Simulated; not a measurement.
# Charge state +1 of V_As in Li3As (P6_3/mmc)

Wanted: the geometry of V_As at charge +1 in Li3As (P6_3/mmc), and the states that it brings. We take a cell of 72 host atoms with 1 As taken out.

Method: plane-wave PAW DFT, PBEsol; relaxation and single points of a defect supercell at fixed charge in a uniform background.

### 1. The structure

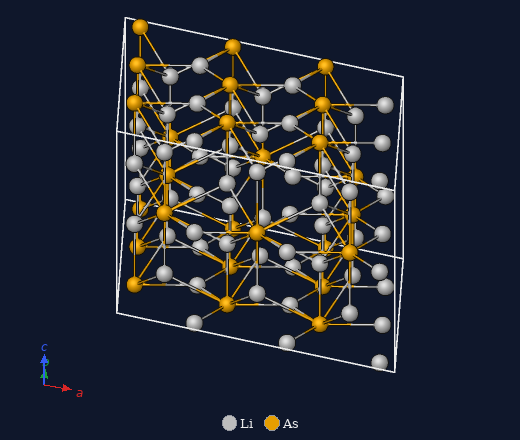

Start, viewed from a free direction; lithium light grey, arsenic orange. Bonds to atoms that aren't drawn are left out. Some periodic images of atoms are drawn too.

The cell holds 71 atoms: 54 Li and 17 As. Its edges and angles: a = 12.987 Å, b = 12.987 Å, c = 7.729 Å, α = 90.0°, β = 90.0°, γ = 120.0°. It derives from Li3As (space group P6_3/mmc). Nearest the centre at fractional (0.556, 0.444, 0.750): Li57 at 2.50 Å, Li34 at 2.50 Å, Li65 at 2.50 Å, Li37 at 2.59 Å, Li36 at 2.59 Å, Li27 at 2.81 Å, Li30 at 2.81 Å, Li58 at 2.81 Å. The cell carries charge +1.

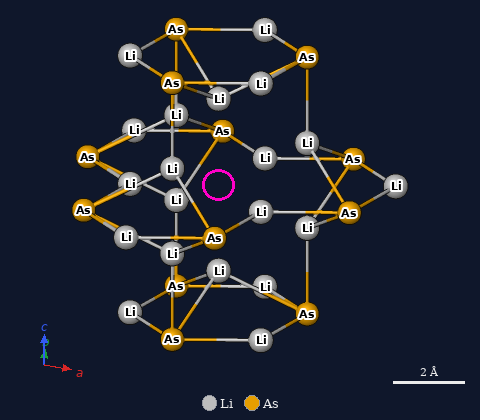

The atoms within 5 Å of the centre. A ring marks the centre wherever it is empty.

Structure file:

```xyz
71
Lattice="12.9871 0.0000 0.0000 -6.4935 11.2472 0.0000 0.0000 0.0000 7.7292" Properties=species:S:1:pos:R:3 pbc="T T T"
Li    0.0000    0.0000    1.9323
Li    0.0000    0.0000    5.7969
Li    0.0000    2.4994    4.5188
Li    2.1645    1.2497    0.6542
Li    2.1645    1.2497    3.2104
Li    0.0000    2.4994    7.0750
As    0.0000    2.4994    1.9323
As    2.1645    1.2497    5.7969
Li   -2.1645    3.7491    1.9323
Li   -2.1645    3.7491    5.7969
Li   -2.1645    6.2484    4.5188
Li    0.0000    4.9987    0.6542
Li    0.0000    4.9987    3.2104
Li   -2.1645    6.2484    7.0750
As   -2.1645    6.2484    1.9323
As    0.0000    4.9987    5.7969
Li   -4.3290    7.4981    1.9323
Li   -4.3290    7.4981    5.7969
Li   -4.3290    9.9975    4.5188
Li   -2.1645    8.7478    0.6542
Li   -2.1645    8.7478    3.2104
Li   -4.3290    9.9975    7.0750
As   -4.3290    9.9975    1.9323
As   -2.1645    8.7478    5.7969
Li    4.3290    0.0000    1.9323
Li    4.3290    0.0000    5.7969
Li    4.3290    2.4994    4.5188
Li    6.4935    1.2497    0.6542
Li    6.4935    1.2497    3.2104
Li    4.3290    2.4994    7.0750
As    4.3290    2.4994    1.9323
As    6.4935    1.2497    5.7969
Li    2.1645    3.7491    1.9323
Li    2.1645    3.7491    5.7969
Li    2.1645    6.2484    4.5188
Li    4.3290    4.9987    0.6542
Li    4.3290    4.9987    3.2104
Li    2.1645    6.2484    7.0750
As    2.1645    6.2484    1.9323
Li    0.0000    7.4981    1.9323
Li    0.0000    7.4981    5.7969
Li    0.0000    9.9975    4.5188
Li    2.1645    8.7478    0.6542
Li    2.1645    8.7478    3.2104
Li    0.0000    9.9975    7.0750
As    0.0000    9.9975    1.9323
As    2.1645    8.7478    5.7969
Li    8.6581    0.0000    1.9323
Li    8.6581    0.0000    5.7969
Li    8.6581    2.4994    4.5188
Li   10.8226    1.2497    0.6542
Li   10.8226    1.2497    3.2104
Li    8.6581    2.4994    7.0750
As    8.6581    2.4994    1.9323
As   10.8226    1.2497    5.7969
Li    6.4935    3.7491    1.9323
Li    6.4935    3.7491    5.7969
Li    6.4935    6.2484    4.5188
Li    8.6581    4.9987    0.6542
Li    8.6581    4.9987    3.2104
Li    6.4935    6.2484    7.0750
As    6.4935    6.2484    1.9323
As    8.6581    4.9987    5.7969
Li    4.3290    7.4981    1.9323
Li    4.3290    7.4981    5.7969
Li    4.3290    9.9975    4.5188
Li    6.4935    8.7478    0.6542
Li    6.4935    8.7478    3.2104
Li    4.3290    9.9975    7.0750
As    4.3290    9.9975    1.9323
As    6.4935    8.7478    5.7969
```

Known beforehand: the electronic dielectric constant, (7.53, 7.53, 7.64), and the static one, (12.05, 12.05, 12.19), computed on the host (DFPT, PBEsol).

The cell's shortest repeat is 7.7 Å.

### 2. Relaxation, PBEsol

Each atom starts 0.05 Å or so off its site in a random direction: a symmetric start keeps its symmetry, and would miss off-centre moves and Jahn–Teller distortions. Forces are taken at one point at (¼, ¼, ¼). The cell holds 1 electron fewer than the neutral one, with a uniform background that keeps it neutral on the whole.

File qp1.relax/input.yaml:

```yaml
crystal:
  lattice:
    - [4.32903254, -3.0e-08, 0.0]
    - [-2.16451625, 3.74905217, 0.0]
    - [0.0, 0.0, 7.72919094]
  atoms:
    - { symbol: Li, position: [0.0, 0.0, 0.25] }
    - { symbol: Li, position: [0.0, 0.0, 0.75] }
    - { symbol: Li, position: [0.33333333, 0.66666667, 0.58463474] }
    - { symbol: Li, position: [0.66666667, 0.33333333, 0.08463474] }
    - { symbol: Li, position: [0.66666667, 0.33333333, 0.41536526] }
    - { symbol: Li, position: [0.33333333, 0.66666667, 0.91536526] }
    - { symbol: As, position: [0.33333333, 0.66666667, 0.25] }
    - { symbol: As, position: [0.66666667, 0.33333333, 0.75] }
  supercell: [3, 3, 1]
  defects: [{ vacancy: 39 }]
total_charge: 1
basis:
  ecutwfc: 420
  xc_grid: 2
hamiltonian:
  xc: pbesol
kpoints:
  mp_grid: { grid: [1, 1, 1], shift: [0.25, 0.25, 0.25] }
scf:
  occupations: { method: fixed }
  max_iter: 60
output:
  forces: true
  charged_corrections:
    epsilon: [7.53, 7.53, 7.64]
    static_epsilon: [12.05, 12.05, 12.19]
relax:
  f_tol: 0.02
  max_steps: 80
  random_displacement: { amplitude: 0.05, seed: 3319 }
checkpoint:
  write: "../qp1.relax.run"
  compress: false
  write_wavefunctions: true
  write_every: 100000
```

The run is started by

```
> dft run input.yaml --threads 4 --pin off --max-ram 6594MiB --backend cpu --events-out ev --progress --plain --runs-dir out
```

Numbers of over 12 decimals in the logs are rounded to 6 here.

What it wrote:

```text
[... repeated set-up lines and file paths are left out, and long positions are rounded to six places ...]
Engine: dft, aarch64-unknown-linux-gnu
Pseudopotentials: kind: paw
Pseudopotential: Li, paw, valence charge 3, recommended cutoff 420 eV (normal), Li.paw
Pseudopotential: As, paw, valence charge 15, recommended cutoff 420 eV (normal), As.paw
Functional definition: PBEsol
  exchange = pbesol_x
  correlation = pbesol_c
Crystal: 71 atoms, lattice volume = 1128.987 Å³
Basis set: ecut = 420 eV, 22093 PW (Γ), exchange–correlation on 180×180×108 points (8 copies of the dense FFT grid, shifted against one another)
Bands: 279, of which v1, the nominal top of the filled ones, is band 208 counted from 1 (207 counted from 0)
Symmetry: 1 space group operations
k-points: 1
Non-local potential: Li, projectors of the file, l = 0: 3, l = 1: 2, l = 2: 1
Non-local potential: As, projectors of the file, l = 0: 2, l = 1: 2, l = 2: 3, l = 3: 1
PAW form: soft (Blöchl's): semilocal exchange-correlation on the pseudo side does not see the compensation charge
PAW frozen core: As, regenerated for the run's functional, and the local potential with it (the file was generated under x = pbe(κ = 0.804, μ = 0.219515), c = pbe(β = 0.066725))
PAW one-centre angular grid: Li, 110 points (default); XC on 64 Gauss nodes
PAW one-centre angular grid: As, 590 points (default); XC on 64 Gauss nodes
Initial density: superposition of atomic densities (neutral atoms scaled as one to the charged cell's electrons: chi_scale 0, normalization atom), corrected by the library's trained network
Initial wavefunctions: pseudopotential atomic-orbital guess
Functional: x = pbesol(κ = 0.804, μ = 0.123457), c = pbesol(β = 0.046)
SCF iter   1: F=—  HF=-92836.439455 eV  |F-HF|=—  |Δ(HF+E_count)|=         —  Δρ=4.69e-3  dr2=1.11e0  ethr=1.77e-3  ⟨swp⟩=5.0  Hψ=774  notcnv=0  defer=67
preconditioner: auto → Resta (q_TF=auto, 2.310 Å⁻¹)  ε∞=3.3  [insulator: Δε(μ)=1.031 eV  Ē_g=8.542 eV  n_scr=232 (ndim 8)  ℏωp=13.0 eV  f_vac=0.000  ε∞_Penn≈3.3]
SCF iter   2: F=—  HF=-92836.156553 eV  |F-HF|=—  |Δ(HF+E_count)|=   2.83e-1  Δρ=2.43e-3  dr2=1.60e-1  ethr=2.67e-4  ⟨swp⟩=3.0  Hψ=310  notcnv=0  defer=69
SCF iter   3: F=—  HF=-92836.100175 eV  |F-HF|=—  |Δ(HF+E_count)|=   5.64e-2  Δρ=1.01e-3  dr2=2.38e-2  ethr=3.86e-5  ⟨swp⟩=3.0  Hψ=270  notcnv=0  defer=69
SCF iter   4: F=—  HF=-92836.092763 eV  |F-HF|=—  |Δ(HF+E_count)|=   7.41e-3  Δρ=2.28e-4  dr2=1.33e-3  ethr=5.72e-6  ⟨swp⟩=3.0  Hψ=349  notcnv=0  defer=69
SCF iter   5: F=—  HF=-92836.092448 eV  |F-HF|=—  |Δ(HF+E_count)|=   3.15e-4  Δρ=8.65e-5  dr2=1.19e-4  ethr=3.20e-7  ⟨swp⟩=2.0  Hψ=431  notcnv=0  defer=69
SCF iter   6: F=—  HF=-92836.092411 eV  |F-HF|=—  |Δ(HF+E_count)|=   3.69e-5  Δρ=3.81e-5  dr2=1.49e-5  ethr=2.85e-8  ⟨swp⟩=2.0  Hψ=359  notcnv=0  defer=69
SCF iter   7: F=-92836.092412 eV  HF=-92836.092412 eV  |F-HF|=7.00e-8  |Δ(HF+E_count)|=   1.14e-6  Δρ=5.02e-6  dr2=4.60e-7  ethr=2.40e-9  ⟨swp⟩=4.0  Hψ=701  notcnv=0
SCF 1 converged in 7 iterations: F = -92836.092412 eV  dr2 = 4.60e-7
  greatest PAW one-centre occupation: 1.000 electrons in one spin orbital (limit 2), on the Li atom at site 25 (counted from 0), in its partial waves of l = 0
relax step   1: F+E_penalty+E_count = -92836.09241191 eV  Δ(F+E_penalty+E_count) = +0.000e0 eV  max|allowed force component| = 6.106e-1 eV/Å  Δτ_max = 0.0000 Å  (7 SCF iters, dr2 threshold 1.00e-5 eV, accepted)
[... the SCF cycles and remarks between the steps are left out from here to the last step ...]
relax step   2: F+E_penalty+E_count = -92836.64352902 eV  Δ(F+E_penalty+E_count) = -5.511e-1 eV  max|allowed force component| = 1.983e-1 eV/Å  Δτ_max = 0.1990 Å  (5 SCF iters, dr2 threshold 2.33e-5 eV, accepted)
relax step   3: F+E_penalty+E_count = -92836.72973047 eV  Δ(F+E_penalty+E_count) = -8.620e-2 eV  max|allowed force component| = 3.575e-2 eV/Å  Δτ_max = 0.1237 Å  (6 SCF iters, dr2 threshold 2.46e-6 eV, accepted)
SCF iter   1: F=—  HF=-92836.731856 eV  |F-HF|=—  |Δ(HF+E_count)|=         —  Δρ=4.53e-4  dr2=2.83e-3  ethr=7.24e-6  ⟨swp⟩=5.0  Hψ=444  notcnv=0  defer=69
SCF iter   2: F=—  HF=-92836.731486 eV  |F-HF|=—  |Δ(HF+E_count)|=   3.70e-4  Δρ=2.37e-4  dr2=5.31e-4  ethr=6.81e-7  ⟨swp⟩=2.0  Hψ=288  notcnv=0  defer=67
SCF iter   3: F=—  HF=-92836.731427 eV  |F-HF|=—  |Δ(HF+E_count)|=   5.84e-5  Δρ=4.96e-5  dr2=3.47e-5  ethr=1.28e-7  ⟨swp⟩=2.0  Hψ=267  notcnv=0  defer=64
SCF iter   4: F=—  HF=-92836.731497 eV  |F-HF|=—  |Δ(HF+E_count)|=   6.93e-5  Δρ=1.01e-5  dr2=1.95e-6  ethr=8.34e-9  ⟨swp⟩=2.0  Hψ=423  notcnv=0  defer=64
SCF iter   5: F=—  HF=-92836.731496 eV  |F-HF|=—  |Δ(HF+E_count)|=   2.09e-7  Δρ=4.06e-6  dr2=2.57e-7  ethr=4.69e-10  ⟨swp⟩=2.0  Hψ=368  notcnv=0  defer=64
SCF iter   6: F=-92836.731496 eV  HF=-92836.731496 eV  |F-HF|=5.59e-9  |Δ(HF+E_count)|=   6.43e-8  Δρ=1.77e-6  dr2=3.13e-8  ethr=2.40e-11  ⟨swp⟩=4.0  Hψ=701  notcnv=0
SCF 4 converged in 6 iterations: F = -92836.731496 eV  dr2 = 3.13e-8
relax step   4: F+E_penalty+E_count = -92836.73149623 eV  Δ(F+E_penalty+E_count) = -1.766e-3 eV  max|allowed force component| = 8.544e-3 eV/Å  Δτ_max = 0.0158 Å  (6 SCF iters, accepted)
NSCF: frozen V_eff on 1 k-points
the band table was solved once a step of the walk had ended and its energy, with any forces and stress, was formed, with the checks that follow a solve (1194 applications of the Hamiltonian). They found nothing against the state; [...]
SCF converged after 6 iterations
Free energy (F): -92836.731496 eV
Harris-Foulkes:  -92836.731496 eV  (|F-HF|=5.59e-9)
Internal energy: -92836.731496 eV  (E = F + TS)
E sigma→0 (E₀):  -92836.731496 eV
Fermi energy:    4.287319 eV
--- Per-component energies (eV) ---
  E_band       = -9408.474061
  E_kinetic    = 2960.242833
  E_local      = -44322.856310  (includes V_loc(G=0)·N_el)
  E_nonlocal   = -13143.395549
  E_hartree    = 21961.202732
  E_xc         = -1917.179924
  E_vxc        = -2100.701169  (∫ρ·V_xc dr)
  E_paw        = -31552.232206  (= ΣΔE_a)
  E_vpaw       = 3275.829415  (= ΣTr[D̂ρ^β])
  E_aug_tail   = 0.000943  (compensation charges beyond the density's cutoff)
  E_ewald      = -26838.943303
  E_core_change = 16.429288  (= ΣΔE_core)
  E_smearing   = -0.000000  (= −TS)
  E_closure    = -0.000000  (closes the sum)
  E_deformation_potential = 12.924611  (in the stress; not in F)
  Σ components = -92836.731496   (vs F -92836.731496, Δ=0.00e0)
--- Forces (eV/Å), atoms counted from 1 ---
  atom   1  Li     0.00120565    -0.00011583    -0.00164024
  atom   2  Li     0.00186259    -0.00109685    -0.00028419
  [... 24 atoms left out ...]
  atom  27  Li    -0.00214989     0.00274843    -0.00159521
  [... 2 atoms left out ...]
  atom  30  Li     0.00139874    -0.00075905     0.00173103
  [... 3 atoms left out ...]
  atom  34  Li     0.00115988     0.00143933     0.00042675
  atom  35  Li     0.00089577    -0.00093252     0.00113877
  atom  36  Li    -0.00240667     0.00021194     0.00450094
  atom  37  Li    -0.00161376    -0.00169844    -0.00112556
  [... 19 atoms left out ...]
  atom  57  Li     0.00023652     0.00095639     0.00014808
  atom  58  Li    -0.00069684     0.00015702     0.00080678
  [... 2 atoms left out ...]
  atom  61  Li    -0.00014743    -0.00001496    -0.00137009
  [... 3 atoms left out ...]
  atom  65  Li    -0.00206280    -0.00140937    -0.00134964
  [... 6 atoms left out ...]
  max |Σ_I F_I| component: 2.29e-5 eV/Å
--- Charged-cell corrections in eV (Makov–Payne, q = +1.000 e, ε = [12.050, 12.050, 12.190]) ---
  F (periodic)     = -92836.731496  (uncorrected; the corrections below are reported, never added to it)
  E_corr1          = +0.152154  (monopole, q²α_M/2ε̄L, of the cell on which ε is isotropic)
  F Makov-Payne    = -92836.579342  (F + E_corr1; no measured alignment; for a localised charge, not one spread in a band: unchecked)
  no potential alignment in this run, which stands beside a crystal: run the host's input off dft write-host-input, and read the two finished runs by dft place-levels (neither reads a slab, a wire or a sheet, whose cell leaves a vacuum)
--- Band table (eV) ---
  k-point 0: bands = ["-41.1824", "-41.1640", "-41.0435", "-41.0432", [... 271 left out ...] "10.3756", "10.4329", "10.5038", "10.5153"]
--- Relaxed structure (4 steps of the walk, 4 accepted, 0 SCFs on fresh bases) ---
  F+E_penalty+E_count = -92836.73149623 eV   max|allowed force component| = 8.544e-3 eV/Å
  atoms:
    - { symbol: Li, position: [-0.000421, 0.000502, 0.248747] }
    - { symbol: Li, position: [0.000525, -0.000336, 0.748630] }
    [... 24 atoms left out ...]
    - { symbol: Li, position: [0.433716, 0.201478, 0.577632] }
    [... 2 atoms left out ...]
    - { symbol: Li, position: [0.433812, 0.200220, 0.922357] }
    [... 3 atoms left out ...]
    - { symbol: Li, position: [0.344864, 0.338727, 0.750826] }
    - { symbol: Li, position: [0.434449, 0.565480, 0.578414] }
    - { symbol: Li, position: [0.554709, 0.444231, 0.082100] }
    - { symbol: Li, position: [0.556480, 0.445059, 0.417549] }
    [... 19 atoms left out ...]
    - { symbol: Li, position: [0.660795, 0.339153, 0.748711] }
    - { symbol: Li, position: [0.800651, 0.567076, 0.577415] }
    [... 2 atoms left out ...]
    - { symbol: Li, position: [0.797768, 0.565465, 0.922275] }
    [... 3 atoms left out ...]
    - { symbol: Li, position: [0.661446, 0.655174, 0.750394] }
    [... 6 atoms left out ...]
```

The job ended after 52 s (4 threads of Arm Neoverse V2, shared host; peak memory 2 GiB; 3.3 min of CPU time).

The steps of the relaxation:

```
step  energy less that of the first step (eV)  largest force component (eV/Å)
   1                                   0.0000                          0.6106
   2                                  -0.5511                          0.1983
   3                                  -0.6373                          0.0358
   4                                  -0.6391                          0.0085
```

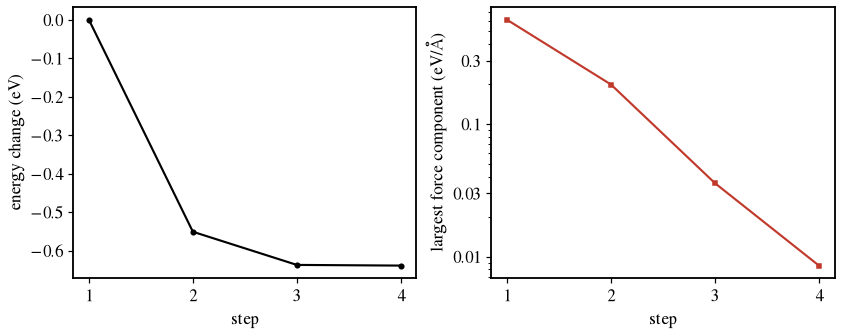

Energy and largest force along the relaxation.

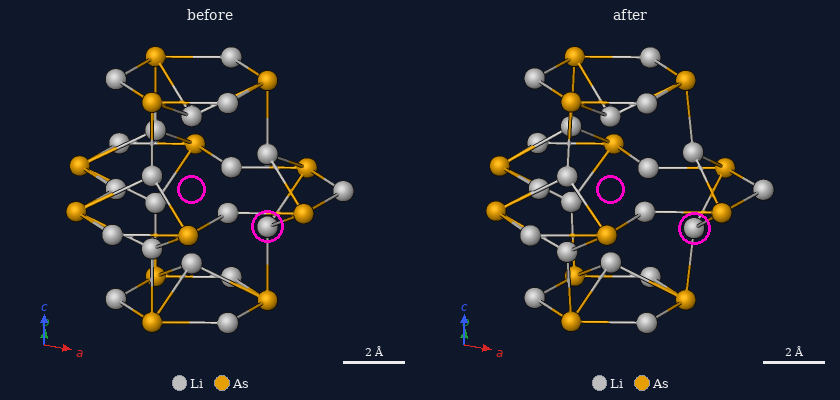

Before and after: the atoms that start within 5 Å of the centre. Li58, which moves most, is ringed if it is among them. A ring with no atom in it marks the empty centre.

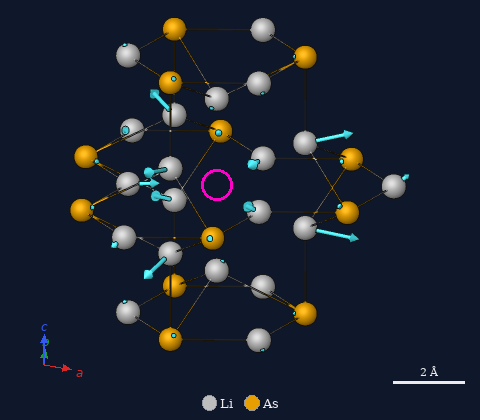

Displacements in the relaxation from the typed sites near the centre, exaggerated; the longest in the cell stands for 0.26 Å. A ring marks the centre wherever it is empty.

The atoms that moved most (Å, from the sites as typed, ahead of the random displacement):

```
atom      dx      dy      dz  length
Li58   0.222   0.129  -0.056   0.263
Li30   0.005  -0.248   0.054   0.254
Li38  -0.207   0.120   0.051   0.245
Li27  -0.004  -0.234  -0.054   0.240
Li61   0.196   0.111   0.053   0.231
Li35  -0.194   0.111  -0.048   0.229
Li57  -0.114   0.065  -0.010   0.131
Li65   0.007  -0.130   0.003   0.130
```

The largest force component ends at 0.0085 eV/Å, within the tolerance of 0.02 eV/Å. The energy fell by 0.64 eV, counted from the randomly displaced start.

The atoms nearest to the centre after the run:

```
atom  distance (Å)
Li57         2.368
Li34         2.370
Li65         2.370
Li36         2.567
Li37         2.570
Li35         3.029
Li61         3.032
Li27         3.040
Li38         3.045
Li30         3.053
Li58         3.062
```

[end of part 1 of 2]

[Logs are printed without paths, hosts, clocks, repeated set-up lines and the standing remarks that a program may print on its own settings, such as how far it seeks lower states.]

[Hosts, paths, dates, database ids (printed as entryN), source tags and the programs' standing remarks are cut or masked in the printed files.]

[A defect's name tells the site on which it was built; relaxed atoms can leave that site.]

[For some hosts the program warned that the k-mesh of the response run may be too coarse for force constants and the static dielectric constant; such warnings are not shown here.]
